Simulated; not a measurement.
## NbMoW: single-point calculation

- system: NbMoW (Fmm2, 3 atoms in the cell)
- method: DFT PBEsol, scalar-relativistic, plane waves, PAW, no spin polarisation

The structure derives from a Materials Project entry. It belongs to a series of runs on one base structure; here: bands on a fine mesh, Fermi surface. Figures and captions count atoms from 1; the log counts them from 0 in places.

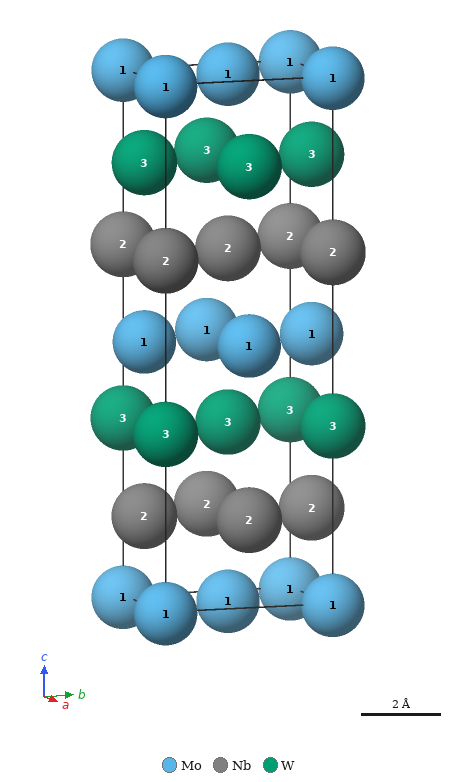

*The structure as given in the input (spheres-only view of the cell 4 times as large as that of the calculation, set on its symmetry axes, seen slightly off an axis; atoms are numbered from 1 in the order of the input). An atom can appear more than once, as a periodic image.*

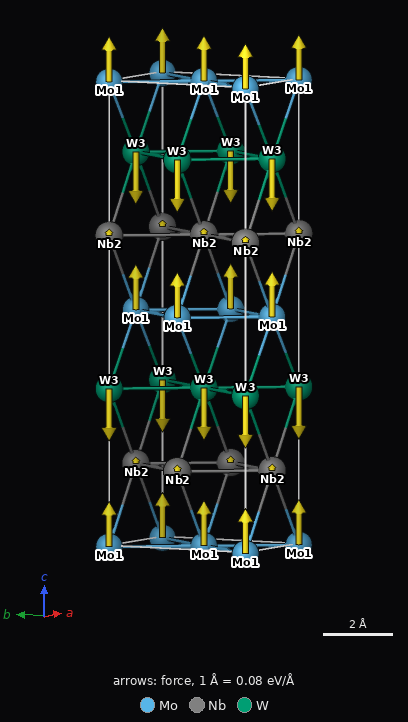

*Forces on the atoms as yellow arrows (ball-and-stick view of the cell 4 times as large as that of the calculation, set on its symmetry axes, seen at an oblique angle; atoms are numbered from 1 in the order of the input).*

The largest act on W3 (0.12 eV/Å); Mo1 (0.11 eV/Å). The geometry is not a stationary point of this energy.

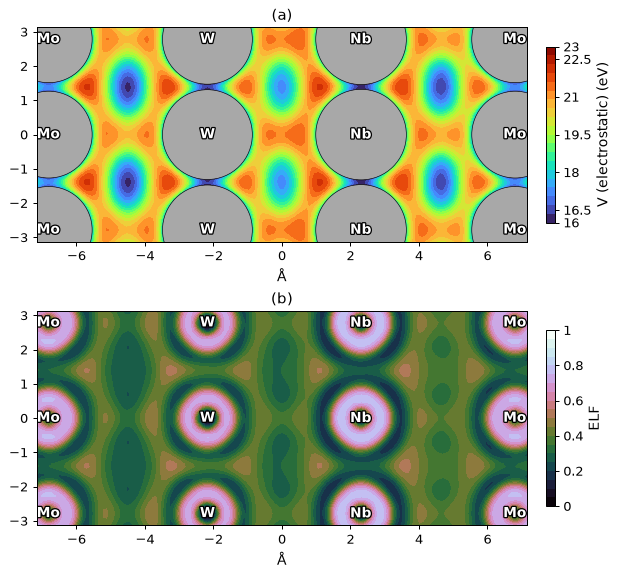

*(a) electrostatic potential energy of an electron; (b) ELF on the (110) plane of the conventional cell. Grey discs, where drawn, cover atomic cores.*

Mo–Mo (2.78 Å): the ELF is about 0.30 at the midpoint (no shared electron pair). Nb–Nb (2.78 Å): the ELF is about 0.25 at the midpoint (no localised pair between them). W–W (2.78 Å): the ELF is about 0.40 at the midpoint; no localised pair between them. The strong features right at Mo, Nb and W lie inside the PAW spheres (semicore, d or f shells) and say nothing about bonding. Outside the cores the potential energy rises away from the atoms and is highest about 1.7 Å from the nearest atoms; outside the discs it spans about 6 eV, and its zero is arbitrary. The fields are those of the smooth PAW valence density.

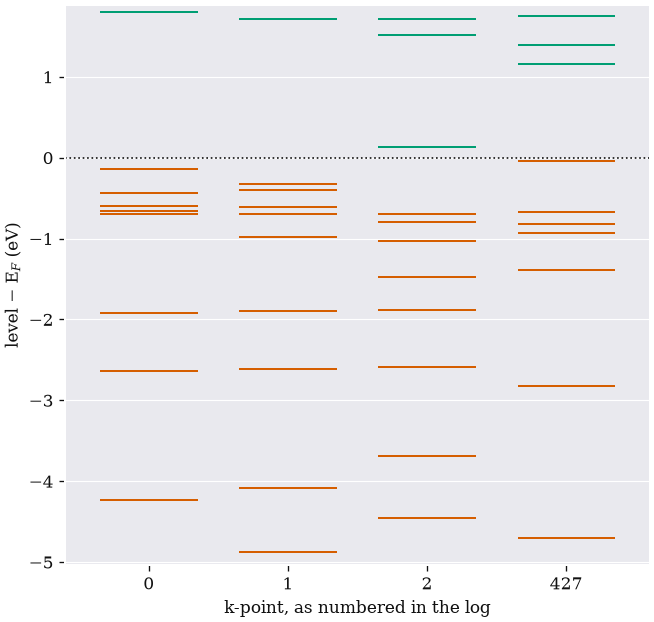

*Kohn–Sham levels near the Fermi level (dotted) at the few k-points that the log prints; levels within 0.02 eV of each other stand side by side.*

The system is metallic on the full mesh.

The input that produced these results follows, with the program's output.

## Input file
```yaml
crystal:
  lattice:
    - [0.0, 2.273161777, 6.8081701924]
    - [1.6042830244, 0.0, 6.8081701924]
    - [1.6042830244, 2.273161777, 0.0]
  atoms:
    - { symbol: Mo, position: [0.00325105, 0.00325105, 0.99674895] }
    - { symbol: Nb, position: [0.33367754, 0.33367754, 0.66632246] }
    - { symbol: W, position: [0.66307042, 0.66307042, 0.33692958] }
basis:
  ecutwfc: 420
  ecutrho_ratio: 4
kpoints:
  mp_grid: { grid: [14, 14, 14] }
hamiltonian:
  xc: pbesol
scf:
  occupations: { method: gaussian, width: 0.05 }
output:
  forces: true
  stress: true
  eigenvalues: true
  eigenstates:
    nscf_kmesh: { grid: [24, 24, 24] }
    de_dk: true
    e_range: [-2.5, 2.5]
  write_density: true
  write_potential: true
  elf: true
  volumetric_format: npy
```

Launch command:
```bash
dft run input.yaml --threads 4 --pin off --max-ram 9216MiB --backend cpu --events-out ev --progress --plain --runs-dir out
```

## Log
```
basis.fft_grid_basis auto: the FFT boxes are laid along the combinations [[1, -1, 0], [0, 1, 0], [0, 0, 1]] of the cell's own vectors, 2.782, 6.995 and 2.782 Å long. The dense box has 20×48×20 points. Along the cell's own vectors, as sized, it would have 48×48×20, 2.40 times as many. basis.fft_grid_basis: typed keeps the cell's own vectors: state it where this run's energies or levels are differenced outside the engine with another run's, or held beside a run that keeps those vectors. Those combinations have planes normal to reciprocal vector 3, as the cell's own vectors have. Each planar average written beside output.write_density, output.write_potential has a row for each plane of the box: 20. The volumetric files lie along those combinations, not along the cell's own vectors: a cube or XSF file states them, and fields.json those of NumPy files.
Engine: dft, aarch64-unknown-linux-gnu
Pseudopotentials: kind: paw
Pseudopotential: Mo, paw, valence charge 14, recommended cutoff 420 eV (normal), Mo.paw
Pseudopotential: Nb, paw, valence charge 13, recommended cutoff 420 eV (normal), Nb.paw
Pseudopotential: W, paw, valence charge 14, recommended cutoff 420 eV (normal), W.paw
Functional definition: PBEsol
  exchange = pbesol_x
  correlation = pbesol_c
Crystal: 3 atoms, lattice volume = 49.656 Å³
Basis set: ecut = 420 eV, 965 PW (Γ), FFT grids on a1−a2, a2, a3, exchange–correlation on 40×96×40 points (8 copies of the dense FFT grid, shifted against one another)
Bands: 25, of which v1, the nominal top of the filled ones, is band 21 counted from 1 (20 counted from 0)
Symmetry: 4 space group operations
Space group: Fmm2 (ITA 42), of the structure as read, at distance tolerance 3.7e-5 Å
k-points: 428 of 2744 (time reversal used)
Non-local potential: Mo, projectors of the file, l = 0: 3, l = 1: 2, l = 2: 2, l = 3: 1
Non-local potential: Nb, projectors of the file, l = 0: 3, l = 1: 2, l = 2: 2, l = 3: 1
Non-local potential: W, projectors of the file, l = 0: 3, l = 1: 2, l = 2: 2, l = 3: 1
PAW form: soft (Blöchl's): semilocal exchange-correlation on the pseudo side does not see the compensation charge
PAW frozen core: Mo, regenerated for the run's functional, and the local potential with it (the file was generated under x = pbe(κ = 0.804, μ = 0.2195149727645171), c = pbe(β = 0.06672455060314922))
PAW frozen core: Nb, regenerated for the run's functional, and the local potential with it (the file was generated under x = pbe(κ = 0.804, μ = 0.2195149727645171), c = pbe(β = 0.06672455060314922))
PAW frozen core: W, regenerated for the run's functional, and the local potential with it (the file was generated under x = pbe(κ = 0.804, μ = 0.2195149727645171), c = pbe(β = 0.06672455060314922))
PAW one-centre angular grid: Mo, 590 points (default); XC on 64 Gauss nodes
PAW one-centre angular grid: Nb, 590 points (default); XC on 64 Gauss nodes
PAW one-centre angular grid: W, 590 points (default); XC on 64 Gauss nodes
Initial density: superposition of atomic densities (neutral atoms: chi_scale 0, normalization atom), corrected by the library's trained network
Initial wavefunctions: pseudopotential atomic-orbital guess
Functional: x = pbesol(κ = 0.804, μ = 0.12345679012345678), c = pbesol(β = 0.046)
SCF iter   1: F=—  HF=-19649.659858 eV  |F-HF|=—  |Δ(HF+E_count)|=         —  Δρ=7.59e-3  dr2=1.03e-1  ethr=1.77e-3  ⟨swp⟩=5.1  Hψ=44451  notcnv=0
preconditioner: auto → Kerker (q_TF=auto, 2.643 Å⁻¹)  [metal: Δε(μ)=0.006 eV  Ē_g=4.505 eV  σ=0.050 eV  W_gap=0.07  n_scr=12 (ndim 8)  ℏωp=21.7 eV  f_vac=0.000  D(μ)=1.29/eV (n_scr^D=4)]
SCF iter   2: F=—  HF=-19649.653043 eV  |F-HF|=—  |Δ(HF+E_count)|=   6.82e-3  Δρ=3.68e-3  dr2=2.66e-2  ethr=2.52e-4  ⟨swp⟩=1.2  Hψ=14211  notcnv=0  defer=2
SCF iter   3: F=—  HF=-19649.650759 eV  |F-HF|=—  |Δ(HF+E_count)|=   2.28e-3  Δρ=4.78e-4  dr2=3.02e-4  ethr=6.48e-5  ⟨swp⟩=1.5  Hψ=10919  notcnv=0  defer=2
SCF iter   4: F=—  HF=-19649.650679 eV  |F-HF|=—  |Δ(HF+E_count)|=   7.96e-5  Δρ=9.97e-5  dr2=2.61e-5  ethr=7.36e-7  ⟨swp⟩=2.3  Hψ=14828  notcnv=0  defer=2
SCF iter   5: F=—  HF=-19649.650680 eV  |F-HF|=—  |Δ(HF+E_count)|=   4.92e-7  Δρ=3.06e-5  dr2=8.16e-7  ethr=6.37e-8  ⟨swp⟩=2.1  Hψ=12919  notcnv=0  defer=2
SCF iter   6: F=—  HF=-19649.650680 eV  |F-HF|=—  |Δ(HF+E_count)|=   3.58e-7  Δρ=4.45e-6  dr2=1.12e-8  ethr=1.99e-9  ⟨swp⟩=2.0  Hψ=13446  notcnv=0  defer=51
SCF iter   7: F=—  HF=-19649.650680 eV  |F-HF|=—  |Δ(HF+E_count)|=   2.60e-9  Δρ=9.05e-7  dr2=4.49e-10  ethr=2.73e-11  ⟨swp⟩=2.1  Hψ=15568  notcnv=0  defer=54
SCF iter   8: F=—  HF=-19649.650680 eV  |F-HF|=—  |Δ(HF+E_count)|=  5.82e-11  Δρ=1.32e-7  dr2=1.70e-11  ethr=1.10e-12  ⟨swp⟩=2.2  Hψ=15125  notcnv=0  defer=54
SCF iter   9: F=-19649.650680 eV  HF=-19649.650680 eV  |F-HF|=7.28e-12  |Δ(HF+E_count)|=    0.00e0  Δρ=3.09e-8  dr2=1.62e-12  ethr=1.00e-12  ⟨swp⟩=6.3  Hψ=43816  notcnv=0
the search or the solves at the SCF's close seem to have found levels that the self-consistency loop had missed (the run counts 1). By its estimate they hold under 1e-12 electrons; where the run keeps them, the occupations were computed again with them
SCF 1 converged in 9 iterations: F = -19649.650680 eV  dr2 = 1.62e-12
  greatest PAW one-centre occupation: 1.000 electrons in one spin orbital (limit 2), on the W atom at site 2 (counted from 0), in its partial waves of l = 0
NSCF: frozen V_eff on 1963 k-points
SCF converged after 9 iterations
Free energy (F): -19649.650680 eV
Harris-Foulkes:  -19649.650680 eV  (|F-HF|=7.28e-12)
Internal energy: -19649.649119 eV  (E = F + TS)
E sigma→0 (E₀):  -19649.649899 eV
Entropy (-TS):   -0.001561 eV (-0.520 meV/atom)
Fermi energy:    19.992965 eV
--- Per-component energies (eV) ---
  E_band       = -218.377580
  E_kinetic    = 1284.681069
  E_local      = -2129.860301  (includes V_loc(G=0)·N_el)
  E_nonlocal   = 269.049443
  E_hartree    = 708.877251
  E_xc         = -621.731606
  E_vxc        = -679.146604  (∫ρ·V_xc dr)
  E_paw        = -14597.405466  (= ΣΔE_a)
  E_vpaw       = -380.855680  (= ΣTr[D̂ρ^β])
  E_aug_tail   = -0.000021  (compensation charges beyond the density's cutoff)
  E_ewald      = -4563.879288
  E_core_change = 0.619800  (= ΣΔE_core)
  E_smearing   = -0.001561  (= −TS)
  E_closure    = 0.000000  (closes the sum)
  Σ components = -19649.650680   (vs F -19649.650680, Δ=0.00e0)
--- Forces (eV/Å), atoms counted from 1 ---
  atom   1  Mo     0.00000000     0.00000000    -0.10812102
  atom   2  Nb     0.00000000     0.00000000    -0.01648016
  atom   3  W      0.00000000     0.00000000     0.12459999
  max |Σ_I F_I| component: 1.19e-6 eV/Å
--- Stress (GPa, compression-positive) ---
       -7.417555       0.000000       0.000000
        0.000000      -6.727137       0.000000
        0.000000       0.000000      -7.198742
  P = ⅓ Tr σ = -7.1145 GPa (-71.145 kbar)
--- Band table (eV; the first three rows and the last of 428) ---
  k-point 0: bands = ["-53.6821", "-40.7286", "-34.3197", "-18.0039", "-17.6068", "-17.4042", "-14.8328", "-14.4432", "-14.2687", "-10.4550", "-9.8563", "-9.6062", "12.2531", "14.9564", "15.7588", "17.3586", "18.0715", "19.2913", "19.3403", "19.3906", "19.5580", "19.8508", "21.7959", "21.9569", "22.3404"]
  k-point 1: bands = ["-53.6793", "-40.7234", "-34.3114", "-17.9984", "-17.6303", "-17.4263", "-14.8267", "-14.4667", "-14.2911", "-10.4480", "-9.8931", "-9.6393", "12.4307", "15.1164", "15.9147", "17.3809", "18.0955", "19.0129", "19.2956", "19.3881", "19.5947", "19.6631", "21.7055", "21.8846", "22.2980"]
  k-point 2: bands = ["-53.6716", "-40.7086", "-34.2879", "-17.9829", "-17.7156", "-17.4672", "-14.8102", "-14.5558", "-14.3293", "-10.4283", "-10.0309", "-9.6944", "12.9336", "15.5366", "16.2998", "17.4102", "18.1135", "18.5159", "18.9643", "19.2031", "19.3013", "20.1277", "21.5093", "21.7093", "22.1837"]
  k-point 427: bands = ["-53.6821", "-40.7286", "-34.3197", "-18.0080", "-17.6069", "-17.4042", "-14.8218", "-14.4429", "-14.2687", "-10.4652", "-9.8567", "-9.6062", "12.7674", "14.4331", "15.2925", "17.1752", "18.6041", "19.0643", "19.1722", "19.3197", "19.9577", "21.1568", "21.3848", "21.7402", "21.9332"]
--- Fermi surface from the table of eigenstates, both spin states counted (twice the sheets' area in a run without spin) ---
  How far the three rows differ hints at the mesh's error and does not bound it.
  reading                E - E_F (eV)   area (Å⁻²)  resistivity times mean free path along x, y, z (Ω·m²), under one mean free path over the surface
  by tetrahedra               -0.0174       38.401  7.3046e-16  8.0599e-16  8.6308e-16
  by the states' slopes  not read: the table lacks a row of a band that the level cuts (widen output.eigenstates.e_range, raise output.eigenstates.top_band)
  on every second point       -0.0191       35.716  7.7090e-16  9.1072e-16  9.0117e-16
```

## Results in brief

- outcome: converged
- space group (tolerance 0.01 Å): Fmm2 (42)
- electrons treated: 41
- free energy: −19649.6507 eV
- Fermi energy: 19.993 eV
- gap on the k-point mesh: none (metallic)
- pressure: −7.11 GPa
- largest force (length of the vector): 0.125 eV/Å
- hardware: 4 threads of Arm Neoverse V2, 112 GiB of memory available, shared host
- wall time: 59 s (CPU time 3.9 min)
- peak memory: 1.5 GiB

Spin–orbit coupling is left out, which matters for W. The cell is under a tension of 7.1 GPa at this level, so it is not at its equilibrium volume.
